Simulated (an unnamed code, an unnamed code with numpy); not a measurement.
# Th2TeN2: doping and the phonons, part 2 of 2

Aim: how do added electrons or holes change the phonons of Th2TeN2?

unnamed code; DFT PBEsol, scalar-relativistic, plane waves, PAW.

So far: Starting point; The cell as tabulated; Self-consistent run, charge -0.2 e/cell.

## (4) Phonons, charge -0.2 e/cell

Phonons follow from the second derivative of the energy, found here by linear response.

Contents of input.yaml:

```yaml
crystal:
  lattice:
    - [-2.04695, 2.04695, 6.507]
    - [2.04695, -2.04695, 6.507]
    - [2.04695, 2.04695, -6.507]
  atoms:
    - { symbol: Th, position: [0.3368163338, 0.3368163338, 0.0] }
    - { symbol: Th, position: [0.6631836662, 0.6631836662, 0.0] }
    - { symbol: Te, position: [0.0, 0.0, 0.0] }
    - { symbol: "N", position: [0.25, 0.75, 0.5] }
    - { symbol: "N", position: [0.75, 0.25, 0.5] }
total_charge: -0.2
kpoints:
  mp_grid: { grid: [10, 10, 10] }
hamiltonian:
  xc: pbesol
scf:
  occupations: { method: fermi_dirac, width: 0.026 }
  n_extra_bands: 11
output:
  eigenvalues: true
phonons:
  method: dfpt
```

Command:

```console
> dft run input.yaml --threads 4 --pin off --max-ram 9216MiB --backend cpu --events-out ev --progress --plain --runs-dir out
```

Numbers of over 12 decimals in the logs are rounded to 6 here.

What it wrote:

```text
[...]
zone centre: on kpoints.mp_grid the ground state, and the responses unless they are solved on pairs of k-points, stand on 171 of the mesh's 1000 k-points, reduced under 4 symmetry operations, with k and −k counted as one. Each operation leaves every solved displacement unchanged or reverses it
[...]
Crystal: 5 atoms, lattice volume = 109.057 Å³
Basis set: ecut = 420 eV, 2137 PW (Γ), exchange–correlation on 96×96×96 points (8 copies of the dense FFT grid, shifted against one another)
Bands: 37, of which v1, the nominal top of the filled ones, is band 25 counted from 1 (24 counted from 0)
Symmetry: 16 space group operations
k-points: 171 of 1000 (irreducible under 4 space group operations, time reversal used)
[...]
SCF iter   1: F=—  HF=-33777.388646 eV  |F-HF|=—  |Δ(HF+E_count)|=         —  Δρ=1.59e-2  dr2=4.25e-1  ethr=1.77e-3  ⟨swp⟩=7.6  Hψ=29298  notcnv=0  defer=5
[...]
SCF iter  12: F=-33777.279801 eV  HF=-33777.279801 eV  |F-HF|=7.28e-12  |Δ(HF+E_count)|=  7.28e-12  Δρ=6.22e-8  dr2=4.50e-12  ethr=1.00e-12  ⟨swp⟩=12.9  Hψ=35072  notcnv=0
SCF 1 converged in 12 iterations: F = -33777.279801 eV  dr2 = 4.50e-12
[...]
DFPT response loops at Γ: preconditioner auto → Kerker (q_TF=auto, 2.397 Å⁻¹) (partly filled bands, converged f_vac=0.000); β = 1.00, the filter's whole step (`scf.mixing.beta` (0.50) is not read by the response loops under this deck's `scf.mixing.preconditioner`; to damp them name `kerker` or `kerker_dos`, under which they read `scf.mixing.beta`, and type it under 1.00, their step now; both keys bind the ground state too); Broyden in place of MSR1
SCF converged after 12 iterations
Free energy (F): -33777.279801 eV
[...]
Internal energy: -33777.272570 eV  (E = F + TS)
E sigma→0 (E₀):  -33777.276186 eV
Entropy (-TS):   -0.007231 eV (-1.446 meV/atom)
Fermi energy:    13.996419 eV
[...]
--- Band table (eV; the first three rows and the last of 171) ---
  k-point 0: bands = [... 21 lower, 10.2104, 11.4370, 12.1945, 12.1945, 13.8070, 14.6942, 14.7994, 14.8300, ... 8 higher]
  k-point 1: bands = [... 21 lower, 10.3339, 11.3979, 11.4777, 11.8616, 14.0670, 14.8638, 15.0446, 15.1024, ... 8 higher]
  k-point 2: bands = [... 21 lower, 10.3707, 10.4987, 11.1397, 11.5087, 14.3192, 14.9623, 15.0219, 15.1290, ... 8 higher]
  k-point 170: bands = [... 21 lower, 10.6510, 10.6510, 11.7838, 11.7838, 13.8976, 13.9026, 14.8300, 15.4511, ... 8 higher]
--- Phonons (Γ-DFPT): 6 representative perturbations + reference, on 171 of 1000 k-points (Σ response iterations 21) ---
  k mesh reduced under 4 symmetry operations, with k and −k counted as one. Each operation leaves every solved displacement unchanged or reverses it
  ASR residual: 8.439e-5 → 0.000e0 eV/Å²; symmetrization residual: 3.155e-6 eV/Å²
  ASR residual per site (eV/Å²): 6.63e-5 6.63e-5 3.69e-5 8.44e-5 8.44e-5
  Γ frequencies (cm⁻¹): 0.00 0.00 0.00 59.88 59.88 89.83 115.90 115.90 171.75 349.36 367.59 367.59 492.72 521.51 521.51
  non-analytic LO–TO correction: not included (Born effective charges unavailable; polar crystals: no LO–TO splitting at Γ)
```

Elapsed: 2.6 min, on 4 threads of Arm Neoverse V2, shared host; peak memory 2.7 GiB.

Numbers from this step:

- point group: 4/mmm

## (5) Ground state, charge -0.05 e/cell

Edit input.yaml of step 4 so:

```diff
@@ -11,3 +11,3 @@
     - { symbol: "N", position: [0.75, 0.25, 0.5] }
-total_charge: -0.2
+total_charge: -0.05
 kpoints:
@@ -20,4 +20,5 @@
 output:
+  forces: true
+  stress: true
   eigenvalues: true
-phonons:
-  method: dfpt
+  populations: true
```

What it wrote:

```text
[...]
Crystal: 5 atoms, lattice volume = 109.057 Å³
Basis set: ecut = 420 eV, 2137 PW (Γ), FFT grids on a1+a3, a2+a3, a3, exchange–correlation on 60×60×96 points (8 copies of the dense FFT grid, shifted against one another)
Bands: 37, of which v1, the nominal top of the filled ones, is band 25 counted from 1 (24 counted from 0)
Symmetry: 16 space group operations
[...]
k-point 2: bands = [... 21 lower, 10.3849, 10.5030, 11.1785, 11.5381, 14.3075, 14.9614, 15.0348, 15.1453, ... 8 higher]
  k-point 101: bands = [... 21 lower, 10.6899, 10.6899, 11.7953, 11.7953, 13.8848, 13.9089, 14.8608, 15.4549, ... 8 higher]
--- Löwdin populations: 5 sites ---
  site symbol       q [e]
     0     Th     11.3978
     1     Th     11.3978
     2     Te     16.2944
     3      N      5.4298
     4      N      5.4298
  spilling = 0.002007 (of n_electrons = 50.050000)
[key lines of the parts left out:]
SCF converged after 8 iterations
Free energy (F): -33779.373726 eV
Fermi energy:    13.912362 eV
P = ⅓ Tr σ = -2.3594 GPa (-23.594 kbar)
```

The job ended after 6.8 s (4 threads; peak memory 0.65 GiB; 26 s of CPU time).

## (6) Phonons, charge -0.05 e/cell

Edit input.yaml of step 5 so:

```diff
@@ -20,5 +20,4 @@
 output:
-  forces: true
-  stress: true
   eigenvalues: true
-  populations: true
+phonons:
+  method: dfpt
```

What it wrote:

```text
[...]
Crystal: 5 atoms, lattice volume = 109.057 Å³
Basis set: ecut = 420 eV, 2137 PW (Γ), exchange–correlation on 96×96×96 points (8 copies of the dense FFT grid, shifted against one another)
Bands: 37, of which v1, the nominal top of the filled ones, is band 25 counted from 1 (24 counted from 0)
Symmetry: 16 space group operations
k-points: 171 of 1000 (irreducible under 4 space group operations, time reversal used)
[...]
k-point 2: bands = [... 21 lower, 10.3849, 10.5030, 11.1785, 11.5380, 14.3075, 14.9614, 15.0348, 15.1453, ... 8 higher]
  k-point 170: bands = [... 21 lower, 10.6898, 10.6898, 11.7953, 11.7953, 13.8848, 13.9090, 14.8607, 15.4549, ... 8 higher]
[...]
ASR residual: 7.813e-5 → 0.000e0 eV/Å²; symmetrization residual: 2.740e-6 eV/Å²
  ASR residual per site (eV/Å²): 1.65e-5 1.65e-5 4.25e-5 7.81e-5 7.81e-5
[...]
[key lines of the parts left out:]
SCF converged after 12 iterations
Free energy (F): -33779.373726 eV
Fermi energy:    13.912377 eV
```

The job ended after 2.6 min (4 threads; peak memory 2.7 GiB).

## (7) Ground state, charge 0 e/cell

Edit input.yaml of step 6 so:

```diff
@@ -11,3 +11,2 @@
     - { symbol: "N", position: [0.75, 0.25, 0.5] }
-total_charge: -0.05
 kpoints:
@@ -20,4 +19,5 @@
 output:
+  forces: true
+  stress: true
   eigenvalues: true
-phonons:
-  method: dfpt
+  populations: true
```

What it wrote:

```text
[...]
Crystal: 5 atoms, lattice volume = 109.057 Å³
Basis set: ecut = 420 eV, 2137 PW (Γ), FFT grids on a1+a3, a2+a3, a3, exchange–correlation on 60×60×96 points (8 copies of the dense FFT grid, shifted against one another)
Bands: 36, of which v1, the nominal top of the filled ones, is band 25 counted from 1 (24 counted from 0)
Symmetry: 16 space group operations
[...]
k-point 2: bands = [... 21 lower, 10.3896, 10.5044, 11.1911, 11.5485, 14.3047, 14.9606, 15.0389, 15.1507, ... 7 higher]
  k-point 101: bands = [... 21 lower, 10.7038, 10.7038, 11.7989, 11.7989, 13.8807, 13.9125, 14.8718, 15.4560, ... 7 higher]
--- Löwdin populations: 5 sites ---
  site symbol       q [e]
     0     Th     11.3786
     1     Th     11.3786
     2     Te     16.2923
     3      N      5.4267
     4      N      5.4267
  spilling = 0.001939 (of n_electrons = 50.000000)
[key lines of the parts left out:]
SCF converged after 7 iterations
Free energy (F): -33780.067196 eV
Fermi energy:    13.015715 eV
P = ⅓ Tr σ = -2.1142 GPa (-21.142 kbar)
```

The job ended after 6 s (4 threads; peak memory 0.64 GiB; 23 s of CPU time).

At this level the gap is 1.57 eV on the k-mesh of the self-consistent run, which can miss the band edges.

## (8) Phonons, charge 0 e/cell

Edit input.yaml of step 7 so:

```diff
@@ -19,5 +19,4 @@
 output:
-  forces: true
-  stress: true
   eigenvalues: true
-  populations: true
+phonons:
+  method: dfpt
```

What it wrote:

```text
[...]
Crystal: 5 atoms, lattice volume = 109.057 Å³
Basis set: ecut = 420 eV, 2137 PW (Γ), exchange–correlation on 96×96×96 points (8 copies of the dense FFT grid, shifted against one another)
Bands: 36, of which v1, the nominal top of the filled ones, is band 25 counted from 1 (24 counted from 0)
Symmetry: 16 space group operations
k-points: 171 of 1000 (irreducible under 4 space group operations, time reversal used)
[...]
k-point 2: bands = [... 21 lower, 10.3896, 10.5044, 11.1911, 11.5485, 14.3047, 14.9606, 15.0389, 15.1507, ... 7 higher]
  k-point 170: bands = [... 21 lower, 10.7038, 10.7038, 11.7989, 11.7989, 13.8807, 13.9125, 14.8718, 15.4560, ... 7 higher]
[...]
ASR residual: 1.684e-5 → 0.000e0 eV/Å²; symmetrization residual: 2.486e-6 eV/Å²
  ASR residual per site (eV/Å²): 1.68e-5 1.68e-5 9.97e-6 1.31e-5 1.31e-5
[...]
[key lines of the parts left out:]
SCF converged after 10 iterations
Free energy (F): -33780.067196 eV
Fermi energy:    13.015727 eV
```

Wall time 2.4 min (4 threads); peak memory 2.7 GiB.

## (9) Self-consistent run, charge 0.05 e/cell

Edit input.yaml of step 8 so:

```diff
@@ -11,2 +11,3 @@
     - { symbol: "N", position: [0.75, 0.25, 0.5] }
+total_charge: 0.05
 kpoints:
@@ -19,4 +20,5 @@
 output:
+  forces: true
+  stress: true
   eigenvalues: true
-phonons:
-  method: dfpt
+  populations: true
```

What it wrote:

```text
[...]
Crystal: 5 atoms, lattice volume = 109.057 Å³
Basis set: ecut = 420 eV, 2137 PW (Γ), FFT grids on a1+a3, a2+a3, a3, exchange–correlation on 60×60×96 points (8 copies of the dense FFT grid, shifted against one another)
Bands: 36, of which v1, the nominal top of the filled ones, is band 25 counted from 1 (24 counted from 0)
Symmetry: 16 space group operations
[...]
k-point 2: bands = [... 21 lower, 10.3839, 10.4890, 11.1893, 11.5523, 14.3123, 14.9693, 15.0485, 15.1609, ... 7 higher]
  k-point 101: bands = [... 21 lower, 10.7148, 10.7148, 11.7825, 11.7825, 13.8837, 13.9178, 14.8861, 15.4653, ... 7 higher]
--- Löwdin populations: 5 sites ---
  site symbol       q [e]
     0     Th     11.3691
     1     Th     11.3691
     2     Te     16.2707
     3      N      5.4227
     4      N      5.4227
  spilling = 0.001919 (of n_electrons = 49.950000)
[key lines of the parts left out:]
SCF converged after 8 iterations
Free energy (F): -33780.675737 eV
Fermi energy:    12.106547 eV
P = ⅓ Tr σ = -1.8135 GPa (-18.135 kbar)
```

Wall time 6.4 s (4 threads); peak memory 0.65 GiB; 24 s of CPU time.

## (10) Phonons, charge 0.05 e/cell

Edit input.yaml of step 9 so:

```diff
@@ -20,5 +20,4 @@
 output:
-  forces: true
-  stress: true
   eigenvalues: true
-  populations: true
+phonons:
+  method: dfpt
```

What it wrote:

```text
[...]
Crystal: 5 atoms, lattice volume = 109.057 Å³
Basis set: ecut = 420 eV, 2137 PW (Γ), exchange–correlation on 96×96×96 points (8 copies of the dense FFT grid, shifted against one another)
Bands: 36, of which v1, the nominal top of the filled ones, is band 25 counted from 1 (24 counted from 0)
Symmetry: 16 space group operations
k-points: 171 of 1000 (irreducible under 4 space group operations, time reversal used)
[...]
k-point 2: bands = [... 21 lower, 10.3839, 10.4890, 11.1893, 11.5523, 14.3122, 14.9693, 15.0485, 15.1609, ... 7 higher]
  k-point 170: bands = [... 21 lower, 10.7148, 10.7148, 11.7824, 11.7824, 13.8836, 13.9178, 14.8861, 15.4653, ... 7 higher]
[...]
ASR residual: 8.903e-5 → 0.000e0 eV/Å²; symmetrization residual: 2.493e-6 eV/Å²
  ASR residual per site (eV/Å²): 2.64e-5 2.64e-5 6.47e-5 8.90e-5 8.90e-5
[...]
[key lines of the parts left out:]
SCF converged after 11 iterations
Free energy (F): -33780.675737 eV
Fermi energy:    12.106493 eV
```

Run time: 2.5 min. Hardware: 4 threads; peak memory 2.7 GiB; 9.6 min of CPU time.

## (11) Self-consistent run, charge 0.2 e/cell

Edit input.yaml of step 10 so:

```diff
@@ -11,3 +11,3 @@
     - { symbol: "N", position: [0.75, 0.25, 0.5] }
-total_charge: 0.05
+total_charge: 0.2
 kpoints:
@@ -20,4 +20,5 @@
 output:
+  forces: true
+  stress: true
   eigenvalues: true
-phonons:
-  method: dfpt
+  populations: true
```

What it wrote:

```text
[...]
Crystal: 5 atoms, lattice volume = 109.057 Å³
Basis set: ecut = 420 eV, 2137 PW (Γ), FFT grids on a1+a3, a2+a3, a3, exchange–correlation on 60×60×96 points (8 copies of the dense FFT grid, shifted against one another)
Bands: 36, of which v1, the nominal top of the filled ones, is band 25 counted from 1 (24 counted from 0)
Symmetry: 16 space group operations
[...]
k-point 2: bands = [... 21 lower, 10.3656, 10.4383, 11.1828, 11.5696, 14.3360, 14.9973, 15.0787, 15.1944, ... 7 higher]
  k-point 101: bands = [... 21 lower, 10.7550, 10.7550, 11.7296, 11.7296, 13.8925, 13.9328, 14.9350, 15.4958, ... 7 higher]
--- Löwdin populations: 5 sites ---
  site symbol       q [e]
     0     Th     11.3402
     1     Th     11.3402
     2     Te     16.2049
     3      N      5.4111
     4      N      5.4111
  spilling = 0.001859 (of n_electrons = 49.800000)
[key lines of the parts left out:]
SCF converged after 8 iterations
Free energy (F): -33782.468525 eV
Fermi energy:    11.824227 eV
P = ⅓ Tr σ = -0.8659 GPa (-8.659 kbar)
```

It took 6.7 s on 4 threads; peak memory 0.65 GiB.

## (12) Phonons, charge 0.2 e/cell

Edit input.yaml of step 11 so:

```diff
@@ -20,5 +20,4 @@
 output:
-  forces: true
-  stress: true
   eigenvalues: true
-  populations: true
+phonons:
+  method: dfpt
```

What it wrote:

```text
[...]
Crystal: 5 atoms, lattice volume = 109.057 Å³
Basis set: ecut = 420 eV, 2137 PW (Γ), exchange–correlation on 96×96×96 points (8 copies of the dense FFT grid, shifted against one another)
Bands: 36, of which v1, the nominal top of the filled ones, is band 25 counted from 1 (24 counted from 0)
Symmetry: 16 space group operations
k-points: 171 of 1000 (irreducible under 4 space group operations, time reversal used)
[...]
k-point 2: bands = [... 21 lower, 10.3655, 10.4383, 11.1828, 11.5696, 14.3359, 14.9972, 15.0787, 15.1944, ... 7 higher]
  k-point 170: bands = [... 21 lower, 10.7550, 10.7550, 11.7295, 11.7295, 13.8925, 13.9327, 14.9350, 15.4958, ... 7 higher]
[...]
ASR residual: 4.567e-5 → 0.000e0 eV/Å²; symmetrization residual: 2.397e-6 eV/Å²
  ASR residual per site (eV/Å²): 1.37e-5 1.37e-5 3.08e-5 4.57e-5 4.57e-5
[...]
[key lines of the parts left out:]
SCF converged after 12 iterations
Free energy (F): -33782.468525 eV
Fermi energy:    11.824173 eV
```

Wall time 2.5 min (4 threads); peak memory 2.7 GiB; 9.5 min of CPU time.

## (13) The series

This step: DFT PBEsol, scalar-relativistic, plane waves, PAW (unnamed code with numpy post-processing).

At the cell of the ground state; adiabatic phonons, no LO-TO term. Series, by row:

| cell charge x on a uniform background (positive: holes) (e/cell) | carriers (cm^-3) | pressure change (GPa) | gap between the band sets (eV) | Fermi level - valence top (eV) | largest force component (eV/Å) | highest Γ mode (cm⁻¹) | lowest optical Γ mode (cm⁻¹) | lowest mode off Γ (cm⁻¹) |
| --- | --- | --- | --- | --- | --- | --- | --- | --- |
| -0.2 | 1.83e21 | -0.985 | 1.613 | 1.802 | 0.1487 | 521.5 | 59.9 | - |
| -0.05 | 4.58e20 | -0.245 | 1.58 | 1.704 | 0.0517 | 525 | 59.9 | - |
| 0 | 0 | 0 | 1.57 | - | 9.00e-4 | 525.6 | 59.5 | - |
| 0.05 | 4.58e20 | 0.301 | 1.588 | -0.0948 | 0.0225 | 524.6 | 61.3 | - |
| 0.2 | 1.83e21 | 1.248 | 1.642 | -0.3418 | 0.1283 | 522.3 | 64.6 | - |

The frequency by cell charge x on a uniform background (positive: holes):

| cell charge x on a uniform background (positive: holes) (e/cell) | highest Γ mode (cm⁻¹) | lowest optical Γ mode (cm⁻¹) |
| --- | --- | --- |
| -0.200 | 522 | 59.9 |
| -0.050 | 525 | 59.9 |
| 0.000 | 526 | 59.5 |
| 0.050 | 525 | 61.3 |
| 0.200 | 522 | 64.6 |

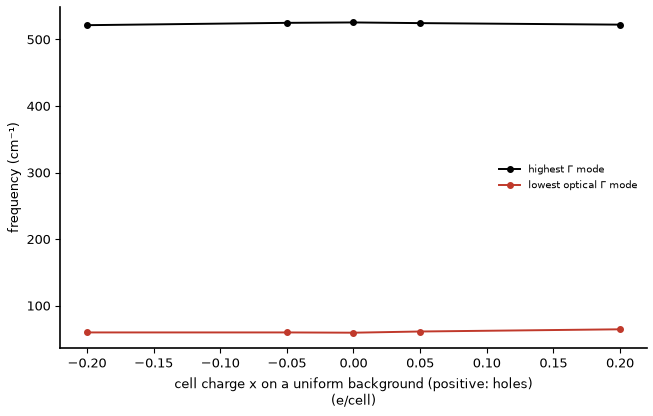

Frequency, plotted against cell charge x on a uniform background (positive: holes).

## (14) What came out

```json
{
 "cell charge x on a uniform background (positive: holes) (e/cell), first and last": "-0.2 and 0.2",
 "pressure change (GPa), first and last": "-0.985 and 1.248",
 "gap between the band sets (eV), first and last": "1.613 and 1.642",
 "Fermi level - valence top (eV), first and last": "1.802 and -0.3418",
 "largest force component (eV/Å), first and last": "0.1487 and 0.1283",
 "highest Γ mode (cm⁻¹), first and last": "521.5 and 522.3",
 "lowest optical Γ mode (cm⁻¹), first and last": "59.9 and 64.6"
}
```

What this shows: With electrons at 1.8e21 cm⁻³ the highest zone-centre frequency falls by 0.8 %. With holes at 1.8e21 cm⁻³ the highest zone-centre frequency falls by 0.6 %. The highest zone-centre frequency goes from 526 to 522 cm⁻¹ at the last point. Frequencies are ranked by size, not followed by pattern, so where modes cross a single mode can soften far more than these figures show. In the members of the series only the zone centre was solved for the phonons. The ions stay at the places of the neutral crystal. The added charge is neutralised by a uniform background, so no dopant atoms are present, and the pressure of such a cell depends on that convention. Spin–orbit coupling is left out, which can shift and split bands of the heavier elements.

[Launcher and loader lines and one remark on files are left out of these logs.]

[Logs are printed without paths, hosts, clocks, repeated set-up lines and the standing remarks that a program may print on its own settings, such as how far it seeks lower states.]

[Hosts, paths, dates, database ids (printed as entryN), source tags and the programs' standing remarks are cut or masked in the printed files.]
